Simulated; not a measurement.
**NaNbO3 (Lueshite): G0W0 under other settings**

Aim: change settings of a G0W0 run on NaNbO3 (Lueshite) and see what moves.

Program: an electronic-structure code. Level of theory: G0W0 on LDA, plane waves, PAW. Results are calculated unless marked as measured.

## 1. Starting point

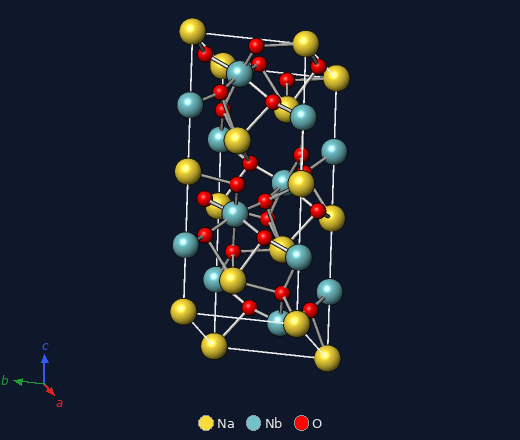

The cell as given, from a free direction (sodium yellow, niobium teal, oxygen red). This picture shows the conventional cell, with its axes. Bonds to atoms that aren't drawn are left out. Some periodic images of atoms are drawn too.

Geometry: measured cell, ions relaxed with LDA. The runs that relaxed it are not among those shown. The default PAW set here is soft_2. Its files were made with PBE.

## 2. The base run: 4×4×4 mesh, 303 empty bands, screening to 108 eV

G0W0 replaces the xc potential by the self-energy, built once from these orbitals. Only a window of levels is corrected, while the sums run over the empty bands that the input names.

Contents of input.yaml:

```yaml
crystal:
  lattice:
    - [2.7428292764, 1.5835732211, 4.576709489]
    - [-2.7428292764, 1.5835732211, 4.576709489]
    - [0.0, -3.1671464421, 4.576709489]
  atoms:
    - { symbol: Na, position: [0.0019519153, 0.0019519153, 0.0019519153] }
    - { symbol: Na, position: [0.5019519153, 0.5019519153, 0.5019519153] }
    - { symbol: Nb, position: [0.7394924672, 0.7394924672, 0.7394924672] }
    - { symbol: Nb, position: [0.2394924672, 0.2394924672, 0.2394924672] }
    - { symbol: O, position: [0.9705623908, 0.4124732411, 0.5405199856] }
    - { symbol: O, position: [0.4124732411, 0.5405199856, 0.9705623908] }
    - { symbol: O, position: [0.5405199856, 0.9705623908, 0.4124732411] }
    - { symbol: O, position: [0.9124732411, 0.4705623908, 0.0405199856] }
    - { symbol: O, position: [0.0405199856, 0.9124732411, 0.4705623908] }
    - { symbol: O, position: [0.4705623908, 0.0405199856, 0.9124732411] }
kpoints:
  mp_grid: { grid: [4, 4, 4] }
hamiltonian:
  xc: lda
scf:
  occupations: { method: fixed }
gw:
  n_empty_bands: 303
  ecut_chi: 108
  qp_bands: [v3, c3]
  qp_kpoints: band_edges
  screening: { model: contour_deformation }
```

Run with:

```sh
$ dft run input.yaml --threads 3 --pin off --max-ram 92160MiB --backend cuda --events-out ev --progress --plain --runs-dir out --devices 1 --max-vram 13GiB  # rebuilt from the run's record
```

Numbers of over 12 decimals in the logs are rounded to 6 here.

The log of the run:

```text
GPUs: using 1 of 1 available (devices: 1).
Engine: dft, x86_64-unknown-linux-gnu
Pseudopotentials: kind: paw
Pseudopotential: Na, paw, valence charge 9, recommended cutoff 420 eV (normal), Na.paw
Pseudopotential: Nb, paw, valence charge 13, recommended cutoff 420 eV (normal), Nb.paw
Pseudopotential: O, paw, valence charge 6, recommended cutoff 420 eV (normal), O.paw
Functional definition: SPW92
  exchange = slater_x
  correlation = pw_c
device memory: the entry about to start is reckoned to put 2.7 GiB on a device that reports 47.2 GiB free (of which the cap on the GPU budget leaves the run 13.0 GiB)
GPU FFT provider: cuFFT
GPU libraries: cuBLAS 13.8.2, cuFFT 12.4.0, cuSOLVER 12.3.4
Crystal: 10 atoms, lattice volume = 119.273 Å³
Basis set: ecut = 420 eV, 2331 PW (Γ)
Bands: 50, of which v1, the nominal top of the filled ones, is band 40 counted from 1 (39 counted from 0)
Symmetry: 6 space group operations
Space group: R3c (ITA 161), of the structure as read, at distance tolerance 4.9e-5 Å
k-points: 13 of 64 (time reversal used)
Non-local potential: Na, projectors of the file, l = 0: 3, l = 1: 2, l = 2: 1
Non-local potential: Nb, projectors of the file, l = 0: 3, l = 1: 2, l = 2: 2, l = 3: 1
Non-local potential: O, projectors of the file, l = 0: 2, l = 1: 2, l = 2: 1
PAW form: soft (Blöchl's): semilocal exchange-correlation on the pseudo side does not see the compensation charge
PAW frozen core: Na, regenerated for the run's functional, and the local potential with it (the file was generated under x = pbe(κ = 0.804, μ = 0.219515), c = pbe(β = 0.066725))
PAW frozen core: Nb, regenerated for the run's functional, and the local potential with it (the file was generated under x = pbe(κ = 0.804, μ = 0.219515), c = pbe(β = 0.066725))
PAW frozen core: O, regenerated for the run's functional, and the local potential with it (the file was generated under x = pbe(κ = 0.804, μ = 0.219515), c = pbe(β = 0.066725))
PAW one-centre angular grid: Na, 110 points (default); XC on 64 Gauss nodes
PAW one-centre angular grid: Nb, 590 points (default); XC on 64 Gauss nodes
PAW one-centre angular grid: O, 110 points (default); XC on 64 Gauss nodes
Initial density: superposition of atomic densities (neutral atoms: chi_scale 0, normalization atom), corrected by the library's trained network
Initial wavefunctions: pseudopotential atomic-orbital guess
GPU buffer pool allocated for 64000 grid points (all kernels)
GPU transforms: local potential and band sums: pruned to the plane-wave sphere, on 40×40×40
Functional: x = slater, c = lda
SCF iter   1: F=—  HF=-15160.663915 eV  |F-HF|=—  |Δ(HF+E_count)|=         —  Δρ=1.90e-2  dr2=3.89e-1  ethr=1.77e-3  ⟨swp⟩=5.0  Hψ=2265  notcnv=0  defer=98
[...]
NSCF: frozen V_eff on 1 k-points
SCF converged after 7 iterations
Free energy (F): -15160.569184 eV
Harris-Foulkes:  -15160.569184 eV  (|F-HF|=1.04e-8)
Internal energy: -15160.569184 eV  (E = F + TS)
E sigma→0 (E₀):  -15160.569184 eV
Fermi energy:    6.995906 eV
--- Per-component energies (eV) ---
  E_band       = -740.094834
  E_kinetic    = 2077.016731
  E_local      = -6151.738955  (includes V_loc(G=0)·N_el)
  E_nonlocal   = 769.912664
  E_hartree    = 2084.367206
  E_xc         = -861.199857
  E_vxc        = -1085.185627  (∫ρ·V_xc dr)
  E_paw        = -7298.695305  (= ΣΔE_a)
  E_vpaw       = -518.839034  (= ΣTr[D̂ρ^β])
  E_aug_tail   = 0.014830  (compensation charges beyond the density's cutoff)
  E_ewald      = -5781.961197
  E_core_change = 1.714698  (= ΣΔE_core)
  E_smearing   = -0.000000  (= −TS)
  E_closure    = -0.000000  (closes the sum)
  Σ components = -15160.569184   (vs F -15160.569184, Δ=0.00e0)
--- Band table (eV; the first three rows and the last of 13) ---
  k-point 0: bands = [... 36 lower, 6.1984, 6.8897, 6.9958, 6.9958, 9.7189, 9.7189, 10.0764, 12.3634, ... 6 higher]
  k-point 1: bands = [... 36 lower, 6.2442, 6.7565, 6.8516, 6.8815, 10.0265, 10.2005, 10.4102, 11.9649, ... 6 higher]
  k-point 2: bands = [... 36 lower, 6.4624, 6.4624, 6.5718, 6.5718, 10.8468, 10.8468, 11.3444, 11.3444, ... 6 higher]
  k-point 12: bands = [... 36 lower, 6.3502, 6.3502, 6.5219, 6.5219, 11.1451, 11.1451, 11.4269, 11.4269, ... 6 higher]
--- G₀W₀: contour deformation, 6 samples at zero and on the imaginary axis and 2 off it, 64 q-points, 303 empty bands' worth ---
  eigenvalues of the whole cell's RPA ε∞ on this k-mesh (on a slab, of 1 + 4πα/V) = 5.0459, 5.3308, 5.3308; static W/v taken at q = 0 is 0.191001
  bands read: the sum over 343 bands ends inside a degenerate multiplet in 5 slots, whose members it reads at an even weight; the widest, k=0: bands 343 to 344 (counted from 1) at 1/2 each
  gw.qp_kpoints: band_edges: 13 of 13 stored k-points solved, in 1 pass; an edge of the gap read off the rows below is read off those points alone
    ik  band        ε_KS         Σx   Σc(E_QP)       V_xc       Z   E_QP_lin       E_QP  E_QP is
     0    38      6.8897   -25.7720     4.6675   -20.8400  0.7255     6.6240     6.6253  root
     0    39      6.9958   -25.7105     4.6181   -20.8410  0.7249     6.7432     6.7443  root
     0    40      6.9958   -25.7105     4.6181   -20.8410  0.7249     6.7432     6.7443  root
     0    41      9.7189   -13.5241    -4.6010   -19.3919  0.7762    11.0081    10.9856  root
     0    42      9.7189   -13.5241    -4.6010   -19.3919  0.7762    11.0081    10.9856  root
     0    43     10.0764   -13.9302    -4.5630   -19.7493  0.7703    11.3565    11.3325  root
     1    38      6.7565   -25.6063     4.6356   -20.7016  0.7240     6.4861     6.4874  root
     1    39      6.8516   -25.6032     4.6311   -20.7051  0.7239     6.5833     6.5846  root
[...]
12    40      6.5219   -25.4658     4.7164   -20.4484  0.7211     6.2191     6.2209  root
    12    41     11.1451   -13.3957    -5.2500   -19.9445  0.7580    12.4777    12.4440  root
    12    42     11.1451   -13.3957    -5.2500   -19.9445  0.7580    12.4777    12.4440  root
    12    43     11.4269   -14.3813    -5.2010   -20.9322  0.7489    12.8166    12.7769  root
```

It took 31 s on 1 × NVIDIA H100 80GB HBM3 (shared by 6 runs) with 3 threads of AMD EPYC 7R13 (Zen 3), shared host; peak memory 1.5 GiB.

Numbers from this step:

```yaml
bands_summed: 343
rpa_eps_infinity_on_this_mesh_eigenvalues: 5.046, 5.331, 5.331
plane_waves_in_the_screening_matrix: 313
q_points_in_the_mesh: 64
g0w0_gap_on_the_mesh: 4.241 eV
k_of_the_valence_top: 0, 0, 0
k_of_the_conduction_bottom: 0, 0, 0
starting_gap_on_the_mesh: 2.723 eV
z_at_the_valence_top: 0.7249
z_at_the_conduction_bottom: 0.7762
least_direct_g0w0_gap_on_the_computed_points: 4.241 eV
```

The gap on the mesh goes from 2.72 eV to 4.24 eV, a correction of +1.52 eV. Between the two edge states, bare exchange in place of the xc potential would open the gap by 10.74 eV, and correlation takes back 9.22 eV.

## 3. Variant: all filled levels at the zone centre

input.yaml: that of step 2 with these lines changed.

```diff
@@ -23,6 +23,6 @@
 gw:
-  n_empty_bands: 303
-  ecut_chi: 108
-  qp_bands: [v3, c3]
-  qp_kpoints: band_edges
+  n_empty_bands: 270
+  ecut_chi: 100
+  qp_bands: [lowest, c2]
+  qp_kpoints: [[0, 0, 0]]
   screening: { model: contour_deformation }
```

The log of the run:

```text
GPUs: using 1 of 1 available (devices: 1).
[...]
GPU FFT provider: cuFFT
GPU libraries: cuBLAS 13.8.2, cuFFT 12.4.0, cuSOLVER 12.3.4
Crystal: 10 atoms, lattice volume = 119.273 Å³
Basis set: ecut = 420 eV, 2331 PW (Γ)
Bands: 50, of which v1, the nominal top of the filled ones, is band 40 counted from 1 (39 counted from 0)
[... 1 set-up line as in the run before ...]
[...]
k-points: 13 of 64 (time reversal used)
[...]
GPU buffer pool allocated for 64000 grid points (all kernels)
[...]
SCF iter   1: F=—  HF=-15160.663915 eV  |F-HF|=—  |Δ(HF+E_count)|=         —  Δρ=1.90e-2  dr2=3.89e-1  ethr=1.77e-3  ⟨swp⟩=5.0  Hψ=2265  notcnv=0  defer=98
[...]
SCF iter   7: F=-15160.569184 eV  HF=-15160.569184 eV  |F-HF|=1.04e-8  |Δ(HF+E_count)|=   3.72e-7  Δρ=5.41e-6  dr2=4.31e-8  ethr=1.25e-10  ⟨swp⟩=8.1  Hψ=2650  notcnv=0
SCF 1 converged in 7 iterations: F = -15160.569184 eV  dr2 = 4.31e-8
[...]
NSCF: frozen V_eff on 13 k-points
[...]
G₀W₀ screening: q 1/13
[... further progress lines ...]
[...]
SCF converged after 7 iterations
Free energy (F): -15160.569184 eV
[...]
Internal energy: -15160.569184 eV  (E = F + TS)
E sigma→0 (E₀):  -15160.569184 eV
Fermi energy:    6.995906 eV
[...]
--- Band table (eV; the first three rows and the last of 13) ---
  k-point 0: bands = [... 36 lower, 6.1984, 6.8897, 6.9958, 6.9958, 9.7189, 9.7189, 10.0764, 12.3634, ... 6 higher]
  k-point 1: bands = [... 36 lower, 6.2442, 6.7565, 6.8516, 6.8815, 10.0265, 10.2005, 10.4102, 11.9649, ... 6 higher]
  k-point 2: bands = [... 36 lower, 6.4624, 6.4624, 6.5718, 6.5718, 10.8468, 10.8468, 11.3444, 11.3444, ... 6 higher]
  k-point 12: bands = [... 36 lower, 6.3502, 6.3502, 6.5219, 6.5219, 11.1451, 11.1451, 11.4269, 11.4269, ... 6 higher]
[...]
`?` marks the rows in doubt; gw_qp.tsv's column doubts and the gw_qp event give each row's grounds
[...]
0     1    -47.1670   -44.8976    13.5312   -30.2662  0.6312   -48.3302   -48.2672  root
     0     2    -47.1578   -44.9029    13.5202   -30.2816  0.6286   -48.3214   -48.2589  root
     0     3    -41.3929   -53.5835    10.9884   -33.2582  0.7720   -51.3467   -50.7299  root ?
     0     4    -41.3916   -53.5877    10.9890   -33.2620  0.7719   -51.3443   -50.7283  root ?
     0     5    -23.5527   -36.2493     8.3903   -26.8843  0.7696   -24.4861   -24.5274  root
     0     6    -23.5527   -36.2493     8.3903   -26.8843  0.7696   -24.4861   -24.5274  root
     0     7    -23.4926   -36.1905     8.3256   -26.9092  0.7542   -24.4267   -24.4484  root
     0     8    -23.4100   -36.2996     8.1412   -27.1016  0.7871   -24.4681   -24.4667  root
     0     9    -23.4100   -36.2996     8.1412   -27.1016  0.7871   -24.4681   -24.4667  root
     0    10    -23.3456   -36.2408     8.0727   -27.1358  0.7634   -24.3830   -24.3779  root
     0    11    -13.9421   -44.9337     8.0337   -31.9703  0.8009   -19.4672   -18.8718  root ?
     0    12    -13.9337   -44.9142     8.0646   -31.9396  0.7988   -19.4214   -18.8437  root ?
     0    13    -13.9337   -44.9142     8.0646   -31.9396  0.7988   -19.4214   -18.8437  root ?
     0    14    -13.9229   -45.0175     8.0321   -32.0482  0.7992   -19.4444   -18.8600  root ?
     0    15    -13.9106   -45.0248     8.0534   -32.0460  0.7992   -19.4222   -18.8360  root ?
     0    16    -13.9106   -45.0248     8.0534   -32.0460  0.7992   -19.4222   -18.8360  root ?
[...]
0    39      6.9958   -25.7105     4.6550   -20.8410  0.7257     6.7804     6.7812  root
     0    40      6.9958   -25.7105     4.6550   -20.8410  0.7257     6.7804     6.7812  root
     0    41      9.7189   -13.5241    -4.5657   -19.3919  0.7767    11.0447    11.0209  root
     0    42      9.7189   -13.5241    -4.5657   -19.3919  0.7767    11.0447    11.0209  root
```

It took 23 s on 1 × NVIDIA H100 80GB HBM3 (shared by 6 runs) with 3 threads; peak memory 1.4 GiB; 22 s of CPU time.

Absolute levels on the run's own zero. QP, by row, the first 40 of 42 rows:

| k index | band | KS (eV) | Sigma_x (eV) | Sigma_c (eV) | Vxc (eV) | Z | QP linearised (eV) | QP (eV) | source | doubts |
| --- | --- | --- | --- | --- | --- | --- | --- | --- | --- | --- |
| 0 | 1 | -47.17 | -44.9 | 13.53 | -30.27 | 0.6312 | -48.33 | -48.27 | root |  |
| 0 | 2 | -47.16 | -44.9 | 13.52 | -30.28 | 0.6286 | -48.32 | -48.26 | root |  |
| 0 | 3 | -41.39 | -53.58 | 10.99 | -33.26 | 0.772 | -51.35 | -50.73 | root | energies_apart |
| 0 | 4 | -41.39 | -53.59 | 10.99 | -33.26 | 0.7719 | -51.34 | -50.73 | root | energies_apart |
| 0 | 5 | -23.55 | -36.25 | 8.39 | -26.88 | 0.7696 | -24.49 | -24.53 | root |  |
| 0 | 6 | -23.55 | -36.25 | 8.39 | -26.88 | 0.7696 | -24.49 | -24.53 | root |  |
| 0 | 7 | -23.49 | -36.19 | 8.326 | -26.91 | 0.7542 | -24.43 | -24.45 | root |  |
| 0 | 8 | -23.41 | -36.3 | 8.141 | -27.1 | 0.7871 | -24.47 | -24.47 | root |  |
| 0 | 9 | -23.41 | -36.3 | 8.141 | -27.1 | 0.7871 | -24.47 | -24.47 | root |  |
| 0 | 10 | -23.35 | -36.24 | 8.073 | -27.14 | 0.7634 | -24.38 | -24.38 | root |  |
| 0 | 11 | -13.94 | -44.93 | 8.034 | -31.97 | 0.8009 | -19.47 | -18.87 | root | energies_apart |
| 0 | 12 | -13.93 | -44.91 | 8.065 | -31.94 | 0.7988 | -19.42 | -18.84 | root | energies_apart |
| 0 | 13 | -13.93 | -44.91 | 8.065 | -31.94 | 0.7988 | -19.42 | -18.84 | root | energies_apart |
| 0 | 14 | -13.92 | -45.02 | 8.032 | -32.05 | 0.7992 | -19.44 | -18.86 | root | energies_apart |
| 0 | 15 | -13.91 | -45.02 | 8.053 | -32.05 | 0.7992 | -19.42 | -18.84 | root | energies_apart |
| 0 | 16 | -13.91 | -45.02 | 8.053 | -32.05 | 0.7992 | -19.42 | -18.84 | root | energies_apart |
| 0 | 17 | -9.808 | -32.6 | 10.61 | -20.96 | 0.6006 | -10.88 | -10.83 | root |  |
| 0 | 18 | -9.174 | -33.35 | 10.39 | -21.85 | 0.6304 | -10.35 | -10.29 | root |  |
| 0 | 19 | -9.174 | -33.35 | 10.39 | -21.85 | 0.6304 | -10.35 | -10.29 | root |  |
| 0 | 20 | -8.173 | -33.83 | 9.835 | -22.74 | 0.6442 | -9.433 | -9.423 | root |  |
| 0 | 21 | -8.116 | -33.85 | 9.781 | -22.82 | 0.6459 | -9.378 | -9.368 | root |  |
| 0 | 22 | -8.116 | -33.85 | 9.781 | -22.82 | 0.6459 | -9.378 | -9.368 | root |  |
| 0 | 23 | 2.078 | -26.06 | 5.422 | -20.46 | 0.6816 | 1.902 | 1.903 | root |  |
| 0 | 24 | 2.078 | -26.06 | 5.422 | -20.46 | 0.6816 | 1.902 | 1.903 | root |  |
| 0 | 25 | 2.635 | -22.82 | 5.367 | -17.17 | 0.64 | 2.359 | 2.354 | root |  |
| 0 | 26 | 2.635 | -22.82 | 5.367 | -17.17 | 0.64 | 2.359 | 2.354 | root |  |
| 0 | 27 | 2.641 | -23.58 | 5.433 | -17.85 | 0.6497 | 2.345 | 2.34 | root |  |
| 0 | 28 | 3.005 | -24.69 | 5.456 | -18.89 | 0.6651 | 2.656 | 2.661 | root |  |
| 0 | 29 | 4.778 | -24.93 | 4.933 | -19.6 | 0.7106 | 4.381 | 4.386 | root |  |
| 0 | 30 | 4.778 | -24.93 | 4.933 | -19.6 | 0.7106 | 4.381 | 4.386 | root |  |
| 0 | 31 | 4.803 | -25.3 | 4.863 | -20.07 | 0.7158 | 4.439 | 4.442 | root |  |
| 0 | 32 | 5.894 | -24.71 | 4.489 | -19.94 | 0.7177 | 5.615 | 5.617 | root |  |
| 0 | 33 | 5.894 | -24.71 | 4.489 | -19.94 | 0.7177 | 5.615 | 5.617 | root |  |
| 0 | 34 | 5.934 | -24.79 | 4.186 | -20.38 | 0.7279 | 5.705 | 5.706 | root |  |
| 0 | 35 | 5.955 | -24.74 | 4.759 | -19.67 | 0.7163 | 5.642 | 5.644 | root |  |
| 0 | 36 | 6.198 | -26.14 | 4.537 | -21.4 | 0.7314 | 5.99 | 5.991 | root |  |
| 0 | 37 | 6.198 | -26.14 | 4.537 | -21.4 | 0.7314 | 5.99 | 5.991 | root |  |
| 0 | 38 | 6.89 | -25.77 | 4.703 | -20.84 | 0.7263 | 6.66 | 6.661 | root |  |
| 0 | 39 | 6.996 | -25.71 | 4.655 | -20.84 | 0.7257 | 6.78 | 6.781 | root |  |
| 0 | 40 | 6.996 | -25.71 | 4.655 | -20.84 | 0.7257 | 6.78 | 6.781 | root |  |

Against the base:

| setting | base | variant |
| --- | --- | --- |
| empty bands | 303 | 270 |
| screening cutoff (eV) | 108 | 100 |
| levels asked | v3 to c3 | lowest to c2 |
| points asked | band edges | [[0, 0, 0]] |

## 4. Outcome

- base: 4.24 eV, 31 s
- all filled levels at the zone centre: direct gap at the listed points 4.24 eV, 23 s

In words: All filled levels at the zone centre: only the listed points were computed; the least direct gap there is 4.24 eV, with empty bands, screening cutoff, levels asked and points asked changed against the base. All runs here use a coarse mesh and modest cutoffs; they test settings and are not final values. The many-body steps are scalar-relativistic: spin-orbit coupling is not in them.

[Paths, hosts, dates, memory and timing lines, banners, echoed tables and standing remarks are left out of the program output.]

[Logs are printed without paths, hosts, clocks, repeated set-up lines and the standing remarks that a program may print on its own settings, such as how far it seeks lower states.]

[Runs of the session that timed out or met a known fault of the program may be left out.]

[Cells called generated may have been cut or substituted from an entry of the Crystallography Open Database or the Materials Project.]

[Hosts, paths, dates, database ids (printed as entryN), source tags and the programs' standing remarks are cut or masked in the printed files.]
